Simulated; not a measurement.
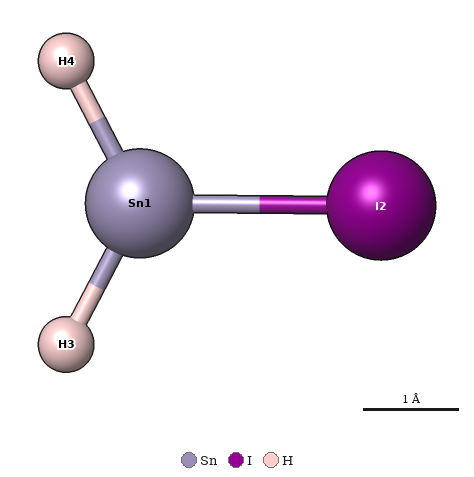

Fig. 1: The structure (ball-and-stick view, seen on its broad side; atoms are numbered from 1 in the order of the input). Sticks mark near contacts.

## SnH$_{2}$I (charge +1): single-point calculation

System: SnH$_{2}$I, charge +1.
Method: RKS r2SCAN-D4/def2-TZVPP.

The geometry is a minimum found at another level. The geometry comes from this level: PBE0-D4/def2-TZVP.

## Input
```yaml
crystal:
  periodic: [false, false, false]
  atoms:
    - {symbol: Sn, position_ang: [-0.199165, -0.075998, -0.128185]}
    - {symbol: I, position_ang: [1.853714, 0.707357, 1.193082]}
    - {symbol: H, position_ang: [-0.996863, 1.062526, -1.086078]}
    - {symbol: H, position_ang: [-0.657687, -1.693885, 0.021181]}
basis:
  gaussian: {orbitals: def2-TZVPP}
total_charge: 1
hamiltonian: {xc: r2scan, dispersion: d4}
```

Run on 2 threads of AMD EPYC, 23 GiB of memory available, shared host.

Launch command:
```bash
dft run in.yaml --threads 2 --pin off --events-out ev --progress --plain --max-ram 4352MiB
```

## Log
```
Functional definition: r2SCAN
  name "r2SCAN"
  cite "Furness, Kaplan, Ning, Perdew & Sun, J. Phys. Chem. Lett. 11, 8208 (2020) doi:10.1021/acs.jpclett.0c02405"
  cite "Furness, Kaplan, Ning, Perdew & Sun, J. Phys. Chem. Lett. 11, 9248 (2020) doi:10.1021/acs.jpclett.0c03077"
  parent r2scan
  parameter k0 = 0.174
  parameter k1 = 0.065
  parameter a1 = 4.9479
  exchange = r2scan_x(k0 = k0, k1 = k1, a1 = a1)
  correlation = r2scan_c
873 factors; their error is unknown
mean field evaluation 1: about -13961.5347 eV, gradient 2.4e1 eV
mean field evaluation 2: about -13956.0788 eV, gradient 4.6e1 eV
mean field evaluation 4: about -13962.9912 eV, gradient 3.0e0 eV
mean field evaluation 8: about -13963.0042 eV, gradient 5.2e-2 eV
mean field evaluation 16: about -13962.9910 eV, gradient 6.0e-5 eV
mean field -13962.99103642 eV, -513.1304561330 hartree, gradient 5.9e-5 eV, S^2 0.000000; 0 other end points of the search recorded, 0 dependent functions left out
reference -13962.99104752 eV, -513.1304565412 hartree; 24, 24 occupied and 104, 104 virtual orbitals, 873 factors
Total energy: -13963.00543227 eV, -513.1309851710 hartree
```

## Summary

- outcome: converged
- total energy: −13963.0054 eV
- mean-field energy: −13962.9910 eV
- dispersion energy: −0.0144 eV
- SCF solution under orbital rotations: stable
- wall time: 2 s (CPU time 3.6 s)
- peak memory: 0.17 GiB
